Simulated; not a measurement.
Run report: C₄H₇N, molecular dynamics (part 1 of 2)

The run: molecular dynamics of C₄H₇N, SMILES NC1C=CC1. Method and program: UKS PBE-d4/def2-SVP.

The geometry comes from this level: PBE0-D4/def2-TZVP.

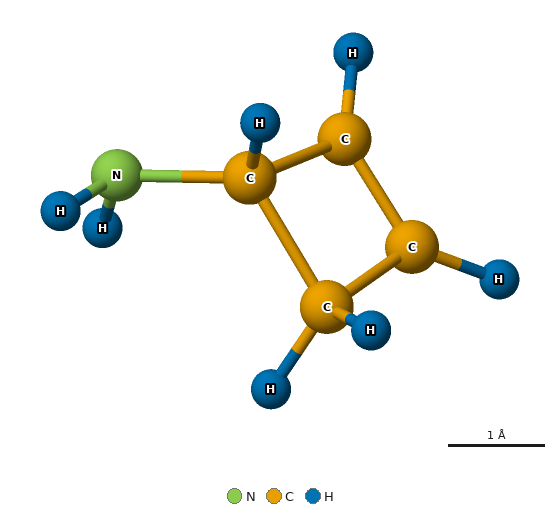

**Figure 1.** The input geometry (ball-and-stick view, seen at a tilt). Bond lengths as drawn: C–C 1.33 to 1.58 Å, C–H 1.08 to 1.10 Å, C–N 1.44 Å and H–N 1.01 Å.

Input file
```yaml
crystal:
  periodic: [false, false, false]
  atoms:
    - {symbol: N, position_ang: [-1.490154, 0.836470, 0.470315]}
    - {symbol: C, position_ang: [-0.472704, -0.181573, 0.455624]}
    - {symbol: C, position_ang: [0.909737, 0.250693, 0.878309]}
    - {symbol: C, position_ang: [1.494472, -0.172385, -0.243222]}
    - {symbol: C, position_ang: [0.213449, -0.634423, -0.888079]}
    - {symbol: H, position_ang: [-2.360780, 0.492732, 0.084711]}
    - {symbol: H, position_ang: [-1.202312, 1.638459, -0.077796]}
    - {symbol: H, position_ang: [-0.842157, -1.042126, 1.024119]}
    - {symbol: H, position_ang: [1.270629, 0.717445, 1.787956]}
    - {symbol: H, position_ang: [2.527283, -0.212164, -0.570444]}
    - {symbol: H, position_ang: [0.144315, -1.698926, -1.135688]}
    - {symbol: H, position_ang: [-0.114778, -0.049302, -1.751805]}
basis:
  gaussian: {orbitals: def2-SVP}
magnetization: {spin_polarized: true, initial_magnetization: 0}
hamiltonian: {xc: {name: PBE}, dispersion: d4}
md: {timestep: 2 fs, n_steps: 30, ensemble: nvt_nose_hoover, temperature: 700, initial_velocities: maxwell_boltzmann, seed: 360}
```

Hardware: 4 threads of Arm Neoverse V2, 23 GiB of memory available, shared host.

Run as:
```bash
dft run in.yaml --threads 4 --pin off --events-out ev --progress --plain --max-ram 10444MiB
```

Log
```
Functional definition: PBE
  name "PBE"
  cite "Perdew, Burke & Ernzerhof, Phys. Rev. Lett. 77, 3865 (1996) doi:10.1103/PhysRevLett.77.3865"
  parent pbe
  parameter kappa = 0.804
  parameter beta = 0.06672455060314922
  exchange = pbe_x(kappa = kappa, mu = beta*pi^2/3)
  correlation = pbe_c(beta = beta)
1210 factors; their error is unknown
mean field evaluation 1: about -5726.7883 eV, gradient 4.9e1 eV
mean field evaluation 2: about -5708.8744 eV, gradient 7.7e1 eV
mean field evaluation 4: about -5738.4388 eV, gradient 7.2e0 eV
mean field evaluation 8: about -5738.7043 eV, gradient 1.1e-1 eV
mean field evaluation 16: about -5738.6233 eV, gradient 3.4e-4 eV
mean field -5738.62328281 eV, -210.8905158646 hartree, gradient 2.4e-5 eV, S^2 0.000000; 0 other end points of the search recorded, 0 dependent functions left out
the calculation of the forces begins
reference -5738.62331463 eV, -210.8905170339 hartree; 19, 19 occupied and 86, 86 virtual orbitals, 1210 factors
md step     0: t =     0.00 fs  T =   700.0 K  F+E_penalty+E_count = -5738.85132040 eV  E_kin = 0.904820 eV  conserved = -5737.94650041 eV  (31 SCF iters)
these checks for a lower state are left out or cut short: starts, cluster_reference, orbital_swaps, neighbouring_geometries, increment
1210 factors; their error is unknown
mean field -5738.09767325 eV, -210.8712000697 hartree, gradient 1.1e-5 eV, S^2 0.000000; 0 other end points of the search recorded, 0 dependent functions left out
the calculation of the forces begins
reference -5738.09770522 eV, -210.8712012444 hartree; 19, 19 occupied and 86, 86 virtual orbitals, 1210 factors
md step     1: t =     2.00 fs  T =   452.9 K  F+E_penalty+E_count = -5738.32599384 eV  E_kin = 0.585408 eV  conserved = -5737.74060678 eV  (33 SCF iters, 5 dispersion substeps)
[... from here on the SCF iterations and repeated set-up lines of each step are left out, up to the last step ...]
md step     2: t =     4.00 fs  T =   480.6 K  F+E_penalty+E_count = -5738.50413107 eV  E_kin = 0.621175 eV  conserved = -5737.88314576 eV  (33 SCF iters, 5 dispersion substeps)
md step     3: t =     6.00 fs  T =   243.7 K  F+E_penalty+E_count = -5738.12391502 eV  E_kin = 0.314988 eV  conserved = -5737.80936746 eV  (32 SCF iters, 5 dispersion substeps)
md step     4: t =     8.00 fs  T =   183.0 K  F+E_penalty+E_count = -5738.03936202 eV  E_kin = 0.236552 eV  conserved = -5737.80353879 eV  (34 SCF iters, 5 dispersion substeps)
md step     5: t =    10.00 fs  T =   307.1 K  F+E_penalty+E_count = -5738.23977840 eV  E_kin = 0.396981 eV  conserved = -5737.84405370 eV  (33 SCF iters, 5 dispersion substeps)
md step     6: t =    12.00 fs  T =   304.3 K  F+E_penalty+E_count = -5738.24627542 eV  E_kin = 0.393309 eV  conserved = -5737.85505304 eV  (34 SCF iters, 5 dispersion substeps)
md step     7: t =    14.00 fs  T =   348.9 K  F+E_penalty+E_count = -5738.32288359 eV  E_kin = 0.450931 eV  conserved = -5737.87512002 eV  (33 SCF iters, 5 dispersion substeps)
md step     8: t =    16.00 fs  T =   422.7 K  F+E_penalty+E_count = -5738.42700786 eV  E_kin = 0.546393 eV  conserved = -5737.88526141 eV  (33 SCF iters, 5 dispersion substeps)
md step     9: t =    18.00 fs  T =   269.7 K  F+E_penalty+E_count = -5738.18331730 eV  E_kin = 0.348565 eV  conserved = -5737.84087329 eV  (34 SCF iters, 5 dispersion substeps)
md step    10: t =    20.00 fs  T =   392.3 K  F+E_penalty+E_count = -5738.39244342 eV  E_kin = 0.507042 eV  conserved = -5737.89314777 eV  (33 SCF iters, 5 dispersion substeps)
md step    11: t =    22.00 fs  T =   391.2 K  F+E_penalty+E_count = -5738.38987208 eV  E_kin = 0.505638 eV  conserved = -5737.89408936 eV  (33 SCF iters, 5 dispersion substeps)
md step    12: t =    24.00 fs  T =   283.4 K  F+E_penalty+E_count = -5738.15632488 eV  E_kin = 0.366368 eV  conserved = -5737.80178903 eV  (34 SCF iters, 5 dispersion substeps)
md step    13: t =    26.00 fs  T =   488.5 K  F+E_penalty+E_count = -5738.54881380 eV  E_kin = 0.631405 eV  conserved = -5737.93174868 eV  (33 SCF iters, 5 dispersion substeps)
md step    14: t =    28.00 fs  T =   265.7 K  F+E_penalty+E_count = -5738.08936651 eV  E_kin = 0.343457 eV  conserved = -5737.76283259 eV  (33 SCF iters, 5 dispersion substeps)
md step    15: t =    30.00 fs  T =   382.4 K  F+E_penalty+E_count = -5738.33242808 eV  E_kin = 0.494239 eV  conserved = -5737.85755055 eV  (34 SCF iters, 5 dispersion substeps)
md step    16: t =    32.00 fs  T =   426.8 K  F+E_penalty+E_count = -5738.39219244 eV  E_kin = 0.551652 eV  conserved = -5737.86314910 eV  (34 SCF iters, 5 dispersion substeps)
md step    17: t =    34.00 fs  T =   358.1 K  F+E_penalty+E_count = -5738.21673844 eV  E_kin = 0.462915 eV  conserved = -5737.77975875 eV  (34 SCF iters, 5 dispersion substeps)
md step    18: t =    36.00 fs  T =   484.1 K  F+E_penalty+E_count = -5738.50715522 eV  E_kin = 0.625773 eV  conserved = -5737.91111288 eV  (35 SCF iters, 5 dispersion substeps)
md step    19: t =    38.00 fs  T =   361.4 K  F+E_penalty+E_count = -5738.26834005 eV  E_kin = 0.467179 eV  conserved = -5737.83486471 eV  (34 SCF iters, 5 dispersion substeps)
md step    20: t =    40.00 fs  T =   306.0 K  F+E_penalty+E_count = -5738.19263004 eV  E_kin = 0.395556 eV  conserved = -5737.83409453 eV  (34 SCF iters, 5 dispersion substeps)
md step    21: t =    42.00 fs  T =   374.1 K  F+E_penalty+E_count = -5738.28956128 eV  E_kin = 0.483505 eV  conserved = -5737.84667190 eV  (34 SCF iters, 5 dispersion substeps)
md step    22: t =    44.00 fs  T =   356.8 K  F+E_penalty+E_count = -5738.27917890 eV  E_kin = 0.461203 eV  conserved = -5737.86265240 eV  (34 SCF iters, 5 dispersion substeps)
md step    23: t =    46.00 fs  T =   359.0 K  F+E_penalty+E_count = -5738.24129389 eV  E_kin = 0.464056 eV  conserved = -5737.82609378 eV  (34 SCF iters, 5 dispersion substeps)
md step    24: t =    48.00 fs  T =   465.4 K  F+E_penalty+E_count = -5738.43274929 eV  E_kin = 0.601623 eV  conserved = -5737.88502378 eV  (33 SCF iters, 5 dispersion substeps)
md step    25: t =    50.00 fs  T =   327.1 K  F+E_penalty+E_count = -5738.19043408 eV  E_kin = 0.422782 eV  conserved = -5737.82656177 eV  (33 SCF iters, 5 dispersion substeps)
md step    26: t =    52.00 fs  T =   427.3 K  F+E_penalty+E_count = -5738.32510855 eV  E_kin = 0.552297 eV  conserved = -5737.83671672 eV  (34 SCF iters, 5 dispersion substeps)
md step    27: t =    54.00 fs  T =   524.9 K  F+E_penalty+E_count = -5738.53233448 eV  E_kin = 0.678484 eV  conserved = -5737.92427518 eV  (33 SCF iters, 5 dispersion substeps)
md step    28: t =    56.00 fs  T =   399.0 K  F+E_penalty+E_count = -5738.20110828 eV  E_kin = 0.515786 eV  conserved = -5737.76222835 eV  (33 SCF iters, 5 dispersion substeps)
md step    29: t =    58.00 fs  T =   493.4 K  F+E_penalty+E_count = -5738.42131794 eV  E_kin = 0.637737 eV  conserved = -5737.86695438 eV  (33 SCF iters, 5 dispersion substeps)
these checks for a lower state are left out or cut short: starts, cluster_reference, orbital_swaps, neighbouring_geometries, increment
1210 factors; their error is unknown
mean field -5737.82677792 eV, -210.8612448499 hartree, gradient 1.1e-5 eV, S^2 0.000000; 0 other end points of the search recorded, 0 dependent functions left out
the calculation of the forces begins
reference -5737.82680991 eV, -210.8612460256 hartree; 19, 19 occupied and 86, 86 virtual orbitals, 1210 factors
1210 factors; their error is unknown
mean field evaluation 256: about -5737.6120 eV, gradient 7.6e0 eV
mean field -5737.82677792 eV, -210.8612448499 hartree, gradient 2.5e-5 eV, S^2 0.000000; 1 other end points of the search recorded, 0 dependent functions left out
the calculation of the forces begins
reference -5737.82680991 eV, -210.8612460256 hartree; 19, 19 occupied and 86, 86 virtual orbitals, 1210 factors
md step    30: t =    60.00 fs  T =   273.7 K  F+E_penalty+E_count = -5738.05380058 eV  E_kin = 0.353770 eV  conserved = -5737.78910501 eV  (33 SCF iters, 5 dispersion substeps)
```

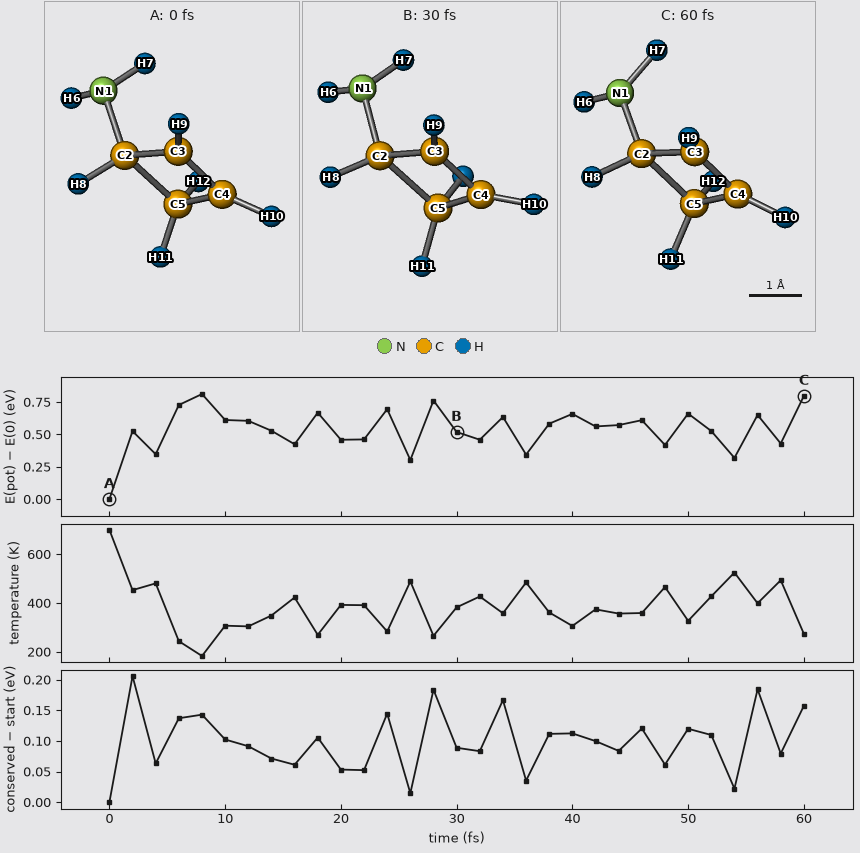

**Figure 2.** Frames of the molecular dynamics (ball-and-stick, seen at a tilt) above the curves, on which the letters mark them. The trajectory kept here has 31 frames over 60 fs. The temperature starts at 700 K, ranges from 183 to 700 K and averages 395 K over the second half. The potential energy ends 0.798 eV above its first value. The conserved quantity stays within 0.21 eV. After an unweighted best fit of the last frame on the first, the root-mean-square displacement is 0.14 Å, and H7 has moved furthest (0.25 Å).

```
Total energy: -5738.05383257 eV, -210.8695889545 hartree
Atom 0 at    -1.476378     0.802587     0.439554 Å, force    -2.239996     3.840606    -0.462187 eV/Å
Atom 1 at    -0.479788    -0.138558     0.441112 Å, force     1.077087    -1.211130     1.341398 eV/Å
Atom 2 at     0.925096     0.249461     0.879926 Å, force    -0.726391    -0.228501     0.598503 eV/Å
Atom 3 at     1.469305    -0.169826    -0.263188 Å, force     1.380050     0.276212     0.156116 eV/Å
Atom 4 at     0.234148    -0.623377    -0.857291 Å, force    -3.015148    -1.281071    -3.456910 eV/Å
Atom 5 at    -2.383256     0.404593     0.104768 Å, force     0.679512     0.850505     0.107129 eV/Å
Atom 6 at    -1.270620     1.845090     0.125852 Å, force    -0.478934    -2.843603     0.356048 eV/Å
Atom 7 at    -0.875483    -0.933422     1.145196 Å, force     0.404807    -0.337031    -0.719375 eV/Å
Atom 8 at     1.322357     0.425821     1.867648 Å, force     0.359311     0.712586     0.662428 eV/Å
Atom 9 at     2.493846    -0.249469    -0.558072 Å, force     1.167686    -0.162409    -0.447112 eV/Å
Atom 10 at     0.105817    -1.783401    -1.026114 Å, force     0.387011     1.613059     0.017167 eV/Å
Atom 11 at    -0.207260    -0.052250    -1.846075 Å, force     1.005006    -1.229222     1.846796 eV/Å
Dipole moment:    -0.093609     0.010798    -0.094912 e Å
```

Trajectory as extended XYZ (Å, eV, eV/Å), 31 frames, from step=0 to step=30
```
12
Properties=species:S:1:pos:R:3:forces:R:3 step=0 time_fs=0.0 energy=-5738.85132 temperature=700.0
N    -1.4902    0.8365    0.4703    0.1661  -0.1049   0.6716
C    -0.4727   -0.1816    0.4556   -0.1784   0.4173  -0.1379
C     0.9097    0.2507    0.8783   -0.3441   0.1679   0.5592
C     1.4945   -0.1724   -0.2432    0.1812  -0.2436  -0.6398
C     0.2134   -0.6344   -0.8881    0.1764  -0.0205   0.1396
H    -2.3608    0.4927    0.0847   -0.5461  -0.1939  -0.2624
H    -1.2023    1.6385   -0.0778    0.1509   0.4914  -0.3567
H    -0.8422   -1.0421    1.0241   -0.1859  -0.4931   0.3069
H     1.2706    0.7174    1.7880    0.2008   0.2782   0.5337
H     2.5273   -0.2122   -0.5704    0.6105  -0.0267  -0.1985
H     0.1443   -1.6989   -1.1357   -0.0333  -0.5711  -0.1654
H    -0.1148   -0.0493   -1.7518   -0.1981   0.2991  -0.4502
12
Properties=species:S:1:pos:R:3:forces:R:3 step=1 time_fs=2.0 energy=-5738.32599 temperature=452.9
N    -1.4770    0.8336    0.4612   -1.2957  -2.8691   2.0939
C    -0.4722   -0.2009    0.4375   -0.5057   0.6863   1.0289
C     0.9157    0.2550    0.8899   -0.4833   0.8740   1.4546
C     1.4849   -0.1652   -0.2395    2.2296  -0.5168  -1.3362
C     0.2070   -0.6309   -0.9049    1.6382  -0.6366   4.0136
H    -2.4098    0.5615    0.1350    0.0864  -0.2628  -0.0288
H    -1.2099    1.6116   -0.0173    1.1829   3.2430  -1.9980
H    -0.8510   -1.0449    1.0693    0.1180  -0.0465  -0.3321
H     1.2642    0.8042    1.8239   -0.2691  -0.6837  -0.8514
H     2.5818   -0.2557   -0.5663   -1.2212   0.2278   0.2946
H     0.1228   -1.6627   -1.0585   -0.0794  -2.3471  -0.7949
H    -0.1444   -0.0761   -1.6646   -1.4006   2.3316  -3.5442
12
Properties=species:S:1:pos:R:3:forces:R:3 step=2 time_fs=4.0 energy=-5738.50413 temperature=480.6
N    -1.4674    0.8228    0.4579   -0.7071   1.3808  -0.3198
C    -0.4733   -0.2180    0.4226   -0.5970   1.0611   1.9184
C     0.9200    0.2621    0.9061   -0.6858   0.7292   0.6570
C     1.4825   -0.1598   -0.2401    2.3022  -0.5047  -0.9172
C     0.2058   -0.6294   -0.9087    0.0692  -0.3661   1.0052
H    -2.4554    0.6202    0.1842    0.9239  -0.2662   0.0581
H    -1.1723    1.7088   -0.0332   -0.2216  -1.0493   0.4345
H    -0.8552   -1.0495    1.1017    0.2739   0.2149  -0.7885
H     1.2474    0.8648    1.8272   -0.2822  -0.9906  -1.0121
H     2.5895   -0.2905   -0.5508   -1.4144   0.3936   0.2521
H     0.0982   -1.7162   -1.0118    0.1289  -0.4079  -0.8563
H    -0.2277   -0.0136   -1.7130    0.2101  -0.1949  -0.4314
12
Properties=species:S:1:pos:R:3:forces:R:3 step=3 time_fs=6.0 energy=-5738.12392 temperature=243.7
N    -1.4597    0.8158    0.4536   -0.1602   2.9914  -0.8065
C    -0.4764   -0.2317    0.4139   -0.3664   1.7367   2.1394
C     0.9222    0.2715    0.9245   -0.9955  -0.3929  -1.6344
C     1.4874   -0.1559   -0.2436    0.3942  -0.1817   0.2749
C     0.2049   -0.6290   -0.9094   -0.9670  -0.8519  -0.6779
H    -2.4658    0.6687    0.2357    0.7919  -0.4357  -0.0753
H    -1.1431    1.7660   -0.0325   -0.6882  -2.5440   1.0983
H    -0.8490   -1.0459    1.1040    0.1522  -0.0078  -0.7183
H     1.2198    0.8875    1.7917    0.1056  -0.4180   0.0553
H     2.5430   -0.3102   -0.5257    0.0395   0.3111  -0.2304
H     0.0786   -1.7855   -0.9978    0.3581   1.4453  -0.8297
H    -0.3030    0.0414   -1.7780    1.3359  -1.6525   1.4047
12
Properties=species:S:1:pos:R:3:forces:R:3 step=4 time_fs=8.0 energy=-5738.03936 temperature=183.0
N    -1.4525    0.8171    0.4472    0.3667   1.8247  -0.0296
C    -0.4806   -0.2399    0.4121    0.0679   2.4447   1.8056
C     0.9212    0.2797    0.9376   -1.2691  -1.6846  -3.7933
C     1.4937   -0.1526   -0.2462   -2.0417   0.1999   1.3345
C     0.2008   -0.6314   -0.9122   -0.8809  -0.9472  -0.7053
H    -2.4457    0.7005    0.2842   -0.2598  -0.6449  -0.2308
H    -1.1403    1.7257    0.0102   -0.2386  -1.1939   0.4119
H    -0.8370   -1.0425    1.0788   -0.1473  -0.5588  -0.2096
H     1.1962    0.8941    1.7583    0.5397   0.4605   1.3430
H     2.4980   -0.3181   -0.5094    1.9600   0.0655  -0.7634
H     0.0727   -1.7994   -1.0156    0.4132   1.7011  -0.7257
H    -0.3271    0.0332   -1.7892    1.4898  -1.6672   1.5626
12
Properties=species:S:1:pos:R:3:forces:R:3 step=5 time_fs=10.0 energy=-5738.23978 temperature=307.1
N    -1.4443    0.8233    0.4407   -1.0540  -2.9381   2.0180
C    -0.4846   -0.2402    0.4161    0.3436   2.4223   1.4204
C     0.9161    0.2825    0.9386   -0.9138  -1.2060  -3.0324
C     1.4934   -0.1487   -0.2445   -0.9933  -0.0764   0.9032
C     0.1939   -0.6369   -0.9173    0.1822  -0.6231   0.6598
H    -2.4357    0.7076    0.3240   -0.5936  -0.6296  -0.2091
H    -1.1466    1.6396    0.0687    1.3970   3.5847  -1.7283
H    -0.8306   -1.0606    1.0455   -0.3088  -0.7191   0.1355
H     1.1933    0.9184    1.7764    0.2720  -0.1171   0.5369
H     2.5281   -0.3234   -0.5223    0.6614   0.2869  -0.3687
H     0.0826   -1.7481   -1.0612    0.3073   0.4277  -0.5608
H    -0.2942   -0.0389   -1.7405    0.7001  -0.4122   0.2254
12
Properties=species:S:1:pos:R:3:forces:R:3 step=6 time_fs=12.0 energy=-5738.24628 temperature=304.3
N    -1.4389    0.8215    0.4397   -0.7533   0.0021   0.6903
C    -0.4876   -0.2327    0.4246    0.3464   1.1820   1.2072
C     0.9080    0.2814    0.9297   -0.4175  -0.1673  -1.1502
C     1.4899   -0.1450   -0.2400    0.7854  -0.5473  -0.1485
C     0.1876   -0.6443   -0.9203    2.3570  -0.6144   4.0255
H    -2.4483    0.6907    0.3558    0.1889  -0.2890  -0.2202
H    -1.0994    1.6908    0.0611    0.0338   0.4882  -0.3400
H    -0.8360   -1.1062    1.0174   -0.1372  -0.0101  -0.0372
H     1.2008    0.9383    1.8150   -0.1680  -1.0151  -0.7784
H     2.5835   -0.3177   -0.5494   -1.1863   0.5606   0.2398
H     0.1043   -1.6804   -1.1284    0.1478  -1.8844  -0.4724
H    -0.2344   -0.1269   -1.6832   -1.1969   2.2946  -3.0160
12
Properties=species:S:1:pos:R:3:forces:R:3 step=7 time_fs=14.0 energy=-5738.32288 temperature=348.9
N    -1.4357    0.8197    0.4406   -0.2651   2.5291  -0.2369
C    -0.4894   -0.2214    0.4371    0.2294  -0.1924   0.8616
C     0.8986    0.2798    0.9172   -0.1723   0.1405  -0.1192
C     1.4889   -0.1431   -0.2359    1.1488  -0.7439  -0.7823
C     0.1889   -0.6538   -0.9104    1.4995   0.2965   1.6739
H    -2.4537    0.6626    0.3792    0.6333   0.0313  -0.2913
H    -1.0508    1.7608    0.0405   -1.2066  -2.1795   0.7560
H    -0.8467   -1.1522    0.9878    0.0528   0.7685  -0.1525
H     1.2019    0.9193    1.8239   -0.2669  -1.0578  -1.0252
H     2.5936   -0.2906   -0.5673   -1.4985   0.5356   0.4314
H     0.1316   -1.6849   -1.2137    0.1467  -1.3979  -0.0080
H    -0.2204   -0.1270   -1.7414   -0.3010   1.2700  -1.1074
12
Properties=species:S:1:pos:R:3:forces:R:3 step=8 time_fs=16.0 energy=-5738.42701 temperature=422.7
N    -1.4331    0.8249    0.4409   -0.0635   2.0372   0.0488
C    -0.4904   -0.2107    0.4523    0.1350  -0.8607   0.2477
C     0.8886    0.2786    0.9043   -0.1783  -0.4102  -0.4001
C     1.4916   -0.1435   -0.2343   -0.1295  -0.6276  -0.6880
C     0.1950   -0.6623   -0.8950    0.4302   0.1511  -2.1011
H    -2.4349    0.6358    0.3914    0.1661   0.1468  -0.3417
H    -1.0484    1.7473    0.0488   -1.1310  -1.7027   0.5516
H    -0.8554   -1.1689    0.9523    0.0472   0.9187   0.0842
H     1.1927    0.8597    1.7935    0.0459  -0.2359  -0.0340
H     2.5462   -0.2429   -0.5687   -0.1974   0.2834   0.1008
H     0.1646   -1.7429   -1.2994    0.0927   0.7677   0.8915
H    -0.2179   -0.0785   -1.8420    0.7826  -0.4677   1.6402
```

Timing: the run behind this (12 atoms in its input) took 47 s of wall time on 4 threads of Arm Neoverse V2. The machine was shared, and the program was a development build.
